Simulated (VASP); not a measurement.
## GW-BSE spectrum of MgO (Periclase)

Wanted: the lowest vertical excitons of MgO (Periclase) and its absorption. The cell is of the rock-salt type, one of the forms listed for this formula. The start is a cell from a database of measured crystal structures.

Calculated with VASP 6.6.1; PBE; plane waves and PAW (Mg_GW, O_GW), in the first sound run; inputs show where later runs differ.

**Measured values to reproduce.**

For MgO, rocksalt (bulk crystal), “Electronic structure of alkaline earth and post-transition metal oxides” (2009, arxiv:0908.1581) quotes earlier work: band gap (literature experimental gap) 7.83 eV [Literature value based on experiment; other listed experimental values range from 7.7 to …].

The database entry behind the starting cell differs from later determinations by our own check (about 0.1 % long), so it need not match the best structure at ambient conditions.

### 1. The starting structure

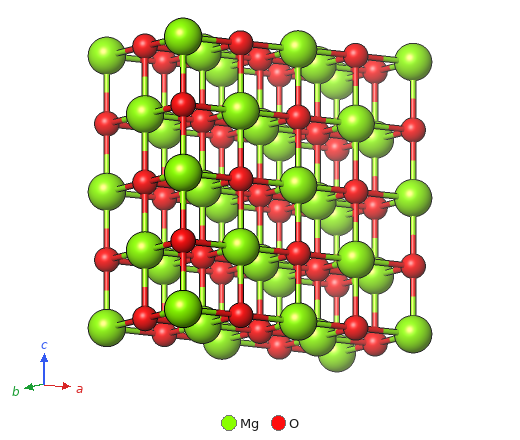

The cell as given, from a free direction (magnesium green, oxygen red). 2×1×2 cells are drawn. This picture shows the conventional cell, with its axes. Some periodic images of atoms are drawn too.

As a file:

```xyz
2
Lattice="0.0000 2.1085 2.1085 2.1085 0.0000 2.1085 2.1085 2.1085 0.0000" Properties=species:S:1:pos:R:3 pbc="T T T"
Mg    0.0000    0.0000    0.0000
O     2.1085    2.1085    2.1085
```

### 2. Ground state

The orbitals come from a self-consistent PBE run with a tight EDIFF and a narrow smearing. KPOINTS_OPT adds the bands along a path, which shows whether the mesh holds the band edges.

File INCAR:

```
SYSTEM = MgO
PREC = Accurate
ENCUT = 440
EDIFF = 1E-08
NELM = 100
ISMEAR = 0
SIGMA = 0.01
LREAL = .FALSE.
ALGO = Normal
GGA = PE
NBANDS = 10
LORBIT = 11
LWAVE = .TRUE.
LCHARG = .FALSE.
KPAR = 8
```

File POSCAR:

```
MgO
1.0
    0.0000000000      2.1085000000      2.1085000000
    2.1085000000      0.0000000000      2.1085000000
    2.1085000000      2.1085000000      0.0000000000
Mg O
1 1
Direct
    0.0000000000      0.0000000000      0.0000000000
    0.5000000000      0.5000000000      0.5000000000
```

File KPOINTS:

```
Automatic mesh
0
Gamma
8 8 8
0 0 0
```

File KPOINTS_OPT:

```
Line mode
12
Line-mode
Reciprocal
  0.00000000   0.00000000   0.00000000 GAMMA
  0.50000000   0.00000000   0.50000000 X

  0.50000000   0.00000000   0.50000000 X
  0.50000000   0.25000000   0.75000000 W

  0.50000000   0.25000000   0.75000000 W
  0.37500000   0.37500000   0.75000000 K

  0.37500000   0.37500000   0.75000000 K
  0.00000000   0.00000000   0.00000000 GAMMA

  0.00000000   0.00000000   0.00000000 GAMMA
  0.50000000   0.50000000   0.50000000 L

  0.50000000   0.50000000   0.50000000 L
  0.62500000   0.25000000   0.62500000 U

  0.62500000   0.25000000   0.62500000 U
  0.50000000   0.25000000   0.75000000 W

  0.50000000   0.25000000   0.75000000 W
  0.50000000   0.50000000   0.50000000 L

  0.50000000   0.50000000   0.50000000 L
  0.37500000   0.37500000   0.75000000 K

  0.62500000   0.25000000   0.62500000 U
  0.50000000   0.00000000   0.50000000 X
```

Potentials, in the order of the species: Mg_GW and O_GW (PBE family, release 64).

Started as:

```sh
$ mpirun -np 8 vasp_std
```

Output:

```text
[banner, memory and clock lines left out]
running    8 mpi-ranks, on    1 nodes
 distrk:  each k-point on    1 cores,    8 groups
 distr:  one band on    1 cores,    1 groups

 POSCAR found type information on POSCAR MgO
 POSCAR found :  2 types and       2 ions
|                                                                             |
|           W    W    AA    RRRRR   N    N  II  N    N   GGGG   !!!           |
|           W    W   A  A   R    R  NN   N  II  NN   N  G    G  !!!           |
|           W    W  A    A  R    R  N N  N  II  N N  N  G       !!!           |
|           W WW W  AAAAAA  RRRRR   N  N N  II  N  N N  G  GGG   !            |
|           WW  WW  A    A  R   R   N   NN  II  N   NN  G    G                |
|           W    W  A    A  R    R  N    N  II  N    N   GGGG   !!!           |
|                                                                             |
|     For optimal performance we recommend to set                             |
|       NCORE = 2 up to number-of-cores-per-socket                            |
|     NCORE specifies how many cores store one orbital (NPAR=cpu/NCORE).      |
|     This setting can greatly improve the performance of VASP for DFT.       |
|     The default, NCORE=1 might be grossly inefficient on modern             |
|     multi-core architectures or massively parallel machines. Do your        |
|     Unfortunately you need to use the default for GW and RPA                |
|     calculations (for HF NCORE is supported but not extensively tested      |
|     yet).                                                                   |
|                                                                             |

 LDA part: xc-table for (Slater+PW92), standard interpolation
 POSCAR, INCAR and KPOINTS ok, starting setup
 FFT: planning ... GRIDC
 FFT: planning ... GRID_SOFT
 FFT: planning ... GRID
 WAVECAR not read
 entering main loop
       N       E                     dE             d eps       ncg     rms          rms(c)
DAV:   1     0.319839757487E+02    0.31984E+02   -0.49999E+03   628   0.676E+02
DAV:   2    -0.122092186829E+02   -0.44193E+02   -0.40861E+02   640   0.214E+02
DAV:   3    -0.134701071858E+02   -0.12609E+01   -0.12596E+01   780   0.324E+01
DAV:   4    -0.134749453517E+02   -0.48382E-02   -0.48377E-02   686   0.207E+00
DAV:   5    -0.134749840928E+02   -0.38741E-04   -0.38740E-04   780   0.172E-01    0.712E+00
DAV:   6    -0.119437662876E+02    0.15312E+01   -0.89869E+00   804   0.280E+01    0.234E+00
DAV:   7    -0.119258645855E+02    0.17902E-01   -0.49986E-02   674   0.327E+00    0.136E+00
DAV:   8    -0.119186336995E+02    0.72309E-02   -0.28516E-02   626   0.294E+00    0.170E-01
DAV:   9    -0.119185715696E+02    0.62130E-04   -0.21959E-03   824   0.571E-01    0.772E-02
DAV:  10    -0.119186085847E+02   -0.37015E-04   -0.44764E-04   650   0.244E-01    0.600E-03
DAV:  11    -0.119186088701E+02   -0.28539E-06   -0.48369E-06   678   0.244E-02    0.346E-03
DAV:  12    -0.119186087664E+02    0.10369E-06   -0.34513E-07   668   0.565E-03    0.150E-03
DAV:  13    -0.119186087161E+02    0.50280E-07   -0.17789E-07   782   0.474E-03    0.729E-05
DAV:  14    -0.119186087042E+02    0.11855E-07   -0.78155E-10   372   0.365E-04    0.267E-05
DAV:  15    -0.119186087017E+02    0.25807E-08   -0.20416E-10   376   0.220E-04
   1 F= -.11918609E+02 E0= -.11918609E+02  d E =-.219966E-13
 Start KPOINTS_OPT (optional k-point list driver)
k-point batch [1-29\120]
       N       E                     dE             ncg
DAV:   1     0.559500937528E+03   -0.81665E+04      620
DAV:   2    -0.501780677772E+03   -0.10613E+04      676
DAV:   3    -0.534337232083E+03   -0.32557E+02      748
DAV:   4    -0.534499681063E+03   -0.16245E+00      680
DAV:   5    -0.534501408973E+03   -0.17279E-02      776
DAV:   6    -0.534501430326E+03   -0.21353E-04      726
DAV:   7    -0.534501430577E+03   -0.25008E-06      814
DAV:   8    -0.534501430578E+03   -0.18085E-08      650
[...]
k-point batch [117-120\120]
       N       E                     dE             ncg
DAV:   1     0.856084188824E+04   -0.13613E+04       96
DAV:   2     0.843992134528E+04   -0.12092E+03       94
DAV:   3     0.843695950399E+04   -0.29618E+01       96
DAV:   4     0.843694010540E+04   -0.19399E-01      106
DAV:   5     0.843693992308E+04   -0.18232E-03      108
DAV:   6     0.843693992164E+04   -0.14412E-05      100
DAV:   7     0.843693992162E+04   -0.21670E-07      116
DAV:   8     0.843693992162E+04    0.85493E-10       84
 writing wavefunctions
```

Wall time 3.2 s (8 MPI ranks of Intel Xeon 6975P-C (Granite Rapids), shared host); peak memory 0.99 GiB.

The logs omit lines about the potential files and the build; timing stands in the text.

OUTCAR, selected parts (step 2):

```text
ion  position               nearest neighbor table
   1  0.000  0.000  0.000-   2 2.11   2 2.11   2 2.11   2 2.11   2 2.11   2 2.11
   2  0.500  0.500  0.500-   1 2.11   1 2.11   1 2.11   1 2.11   1 2.11   1 2.11

  LATTYP: Found a face centered cubic cell.
 ALAT       =     4.2170000000

 Subroutine GETGRP returns: Found 48 space group operations
 (whereof 48 operations were pure point group operations)

The static configuration has the point symmetry O_h .

 Found     29 irreducible k-points:

   k-points           NKPTS =     29   k-points in BZ     NKDIM =     29   number of bands    NBANDS=     10

   dimension x,y,z NGX =    20 NGY =   20 NGZ =   20
   dimension x,y,z NGXF=    40 NGYF=   40 NGZF=   40

   ENCUT  =  440.0 eV  32.34 Ry    5.69 a.u.   5.10  5.10  5.10*2*pi/ulx,y,z

   NELECT =       8.0000    total number of electrons

 k-points in reciprocal lattice and weights: Automatic mesh
   0.00000000  0.00000000  0.00000000       0.002
   0.12500000  0.00000000  0.00000000       0.016
   0.25000000  0.00000000  0.00000000       0.016
   0.37500000  0.00000000  0.00000000       0.016
   0.50000000  0.00000000  0.00000000       0.008
   0.12500000  0.12500000  0.00000000       0.012
   0.25000000  0.12500000  0.00000000       0.047
   0.37500000  0.12500000  0.00000000       0.047
   0.50000000  0.12500000  0.00000000       0.047
[...]
-0.37500000  0.50000000  0.12500000       0.023
  -0.25000000  0.50000000  0.25000000       0.012

 average (electrostatic) potential at core
       1 -35.0746       2 -69.6292

 E-fermi :   3.2038

 k-point     1 :       0.0000    0.0000    0.0000
  band No.  band energies     occupation
      1     -14.0913      2.00000
      2       3.1578      2.00000
      3       3.1578      2.00000
      4       3.1578      2.00000
      5       7.8492      0.00000
      6      18.9458      0.00000
      7      18.9458      0.00000
      8      18.9458      0.00000
      9      22.8513      0.00000
    ...

 k-point     2 :       0.1250    0.0000    0.0000
  band No.  band energies     occupation
      1     -13.9273      2.00000
      2       2.2092      2.00000
      3       3.0588      2.00000
      4       3.0588      2.00000
      5       8.7655      0.00000
      6      17.2645      0.00000
      7      19.2999      0.00000
      8      19.2999      0.00000
      9      23.6010      0.00000
    ...

 k-point     3 :       0.2500    0.0000    0.0000
  band No.  band energies     occupation
      1     -13.5070      2.00000
      2       0.5085      2.00000
      3       2.8225      2.00000
      4       2.8225      2.00000
      5      10.2137      0.00000
      6      15.7125      0.00000
      7      19.7661      0.00000
      8      19.7661      0.00000
      9      23.2194      0.00000
    ...

  Total       -0.0348198     -0.0348198     -0.0348198      0.0000000     -0.0000000      0.0000000
  in kB       -2.9756773     -2.9756773     -2.9756773      0.0000000     -0.0000000      0.0000000
  external PRESSURE =      -2.9756773 kB  Pullay stress =       0.0000000 kB

  energy-cutoff  :      440.00
  volume of cell :       18.75
      direct lattice vectors                 reciprocal lattice vectors
     0.000000000  2.108500000  2.108500000    -0.237135404  0.237135404  0.237135404
     2.108500000  0.000000000  2.108500000     0.237135404 -0.237135404  0.237135404
     2.108500000  2.108500000  0.000000000     0.237135404  0.237135404 -0.237135404

 POSITION                                       TOTAL-FORCE (eV/Angst)
 -----------------------------------------------------------------------------------
      0.00000      0.00000      0.00000         0.000000      0.000000      0.000000
      2.10850      2.10850      2.10850        -0.000000     -0.000000     -0.000000
 -----------------------------------------------------------------------------------
    total drift:                                0.000000      0.000000      0.000000

  FREE ENERGIE OF THE ION-ELECTRON SYSTEM (eV)
  ---------------------------------------------------
  free  energy   TOTEN  =       -11.9186087017 eV

  energy  without entropy=      -11.9186087017  energy(sigma->0) =      -11.91860870

 total charge
# of ion       s       p       d       tot
------------------------------------------
    1        0.145   0.178   0.079   0.402
    2        1.521   3.516   0.000   5.038
--------------------------------------------------
tot          1.667   3.695   0.079   5.440

[... 3 further parts left out ...]
```

Numbers from this step:

```yaml
free_energy_toten: -11.92 eV
fermi_energy: 3.204 eV
pressure: -0.2976 GPa
least_gap_on_mesh_and_path: 4.691 eV
least_direct_gap_on_mesh_and_path: 4.691 eV
```

The highest empty bands on the path are converged less tightly, to about 0.1 eV. The electronic bands at the labelled points (eV, zero at the valence-band top; v1 is the highest filled band, c1 the lowest empty one):

```
    point     v3     v2     v1     c1     c2
        Γ   0.00   0.00   0.00   4.69  15.79
        X  -4.07  -1.34  -1.34   9.12   9.93
        W  -2.94  -2.94  -1.76  11.63  11.63
        K  -3.48  -2.70  -1.14  10.08  11.73
        Γ   0.00   0.00   0.00   4.69  15.79
        L  -4.60  -0.65  -0.65   7.88  12.56
        U  -3.48  -2.70  -1.14  10.08  11.73
        W  -2.94  -2.94  -1.76  11.63  11.63
        L  -4.60  -0.65  -0.65   7.88  12.56
        K  -3.48  -2.70  -1.14  10.08  11.73
jump to U  -3.48  -2.70  -1.14  10.08  11.73
        X  -4.07  -1.34  -1.34   9.12   9.93
```

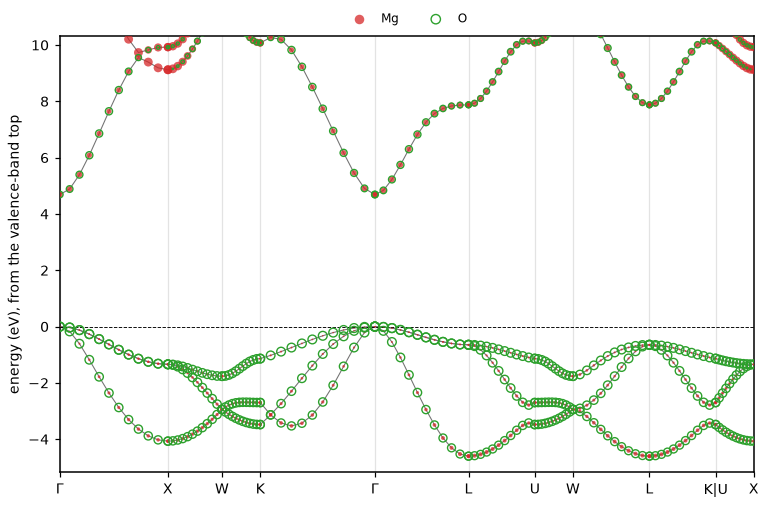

Electronic bands along the path; dots are coloured as in the legend, and their area grows with the weight.

The cell has a gap of 4.69 eV on mesh and path.

### 3. Empty bands

ALGO = Exact makes the empty bands from the converged ground state in one step. LOPTICS writes the k-derivatives of the orbitals (WAVEDER), which give the long-wavelength limit of the screening.

File INCAR:

```
SYSTEM = MgO
PREC = Accurate
ENCUT = 440
ISMEAR = 0
SIGMA = 0.01
LREAL = .FALSE.
GGA = PE
NBANDS = 48
ALGO = Exact
NELM = 1
LWAVE = .TRUE.
LCHARG = .FALSE.
LOPTICS = .TRUE.
NEDOS = 1000
CSHIFT = 0.1
```

POSCAR is that of step 2.

KPOINTS is that of step 2.

Started as:

```sh
$ mpirun -np 8 vasp_std
```

Output:

```text
[banner, memory and clock lines left out]
running    8 mpi-ranks, on    1 nodes
 distrk:  each k-point on    8 cores,    1 groups
 distr:  one band on    1 cores,    8 groups

 POSCAR found type information on POSCAR MgO
 POSCAR found :  2 types and       2 ions
 [... a notice as in an earlier step ...]

 LDA part: xc-table for (Slater+PW92), standard interpolation
 found WAVECAR, reading the header
  number of bands has changed, file:    10 present:    48
  trying to continue reading WAVECAR, but it might fail
 POSCAR, INCAR and KPOINTS ok, starting setup
 FFT: planning ... GRIDC
 FFT: planning ... GRID_SOFT
 FFT: planning ... GRID
 reading WAVECAR
 random initialization beyond band           10
 the WAVECAR file was read successfully
 initial charge from wavefunction
 entering main loop
       N       E                     dE             d eps       ncg     rms          rms(c)
DIA:   1    -0.119186087006E+02   -0.11919E+02    0.00000E+00     0   0.000E+00
   1 F= -.11918609E+02 E0= -.11918609E+02  d E =-.613151E-52
 writing wavefunctions
 optical routines
 imaginary and real dielectric function
 recalculating local potential from charge density
 direction            1
 direction            2
 direction            3
```

Run time: 3 s. Hardware: 8 MPI ranks; peak memory 0.93 GiB.

Parts of OUTCAR (step 3):

```text
The static configuration has the point symmetry O_h .

 Found     29 irreducible k-points:

   k-points           NKPTS =     29   k-points in BZ     NKDIM =     29   number of bands    NBANDS=     48

   NELECT =       8.0000    total number of electrons

 E-fermi :   3.2627

 k-point     4 :       0.3750    0.0000    0.0000
  band No.  band energies     occupation
      1     -13.0334      2.00000
      2      -0.8966      2.00000
      3       2.6005      2.00000
      4       2.6005      2.00000
      5      10.9352      0.00000
      6      15.5017      0.00000
      7      19.5640      0.00000
      8      19.5640      0.00000
      9      24.2607      0.00000
    ...

  Total       -0.0348931     -0.0348931     -0.0348931     -0.0000000      0.0000000      0.0000000
  in kB       -2.9819410     -2.9819410     -2.9819410     -0.0000000      0.0000000      0.0000000
  external PRESSURE =      -2.9819410 kB  Pullay stress =       0.0000000 kB

 POSITION                                       TOTAL-FORCE (eV/Angst)
 -----------------------------------------------------------------------------------
      0.00000      0.00000      0.00000         0.000000      0.000000     -0.000000
      2.10850      2.10850      2.10850        -0.000000     -0.000000      0.000000
 -----------------------------------------------------------------------------------
    total drift:                                0.000000      0.000000      0.000000

  FREE ENERGIE OF THE ION-ELECTRON SYSTEM (eV)
  ---------------------------------------------------
  free  energy   TOTEN  =       -11.9186087006 eV

  energy  without entropy=      -11.9186087006  energy(sigma->0) =      -11.91860870

 plasma frequency squared (from intraband transitions) (eV^2)
  --------------------------------------------------------------------------------------
       0.000      -0.000      -0.000
      -0.000       0.000       0.000
      -0.000       0.000       0.000

[... 13 parts as in an earlier step ...]
```

WAVECAR now holds 48 bands for 8 electrons. Its independent-particle dielectric tensor has xx, yy, zz = 3.2, 3.2, 3.2 on this mesh, which isn't tested for convergence in mesh or bands and lacks local fields.

(Part 1 of 4 ends here.)

[Lines on the potential files, build, host, timing and source positions are cut from VASP's logs without a mark.]

[Logs are printed without paths, hosts, clocks, repeated set-up lines and the standing remarks that a program may print on its own settings, such as how far it seeks lower states.]

[Hosts, paths, dates, database ids (printed as entryN), source tags and the programs' standing remarks are cut or masked in the printed files.]

[Pressures printed for these runs are not shown converged in the cutoff: they can be off by several GPa and have the wrong sign.]

[In band tables of VASP the shares of atoms and orbitals are scaled to a sum of 1 inside the atoms' spheres.]
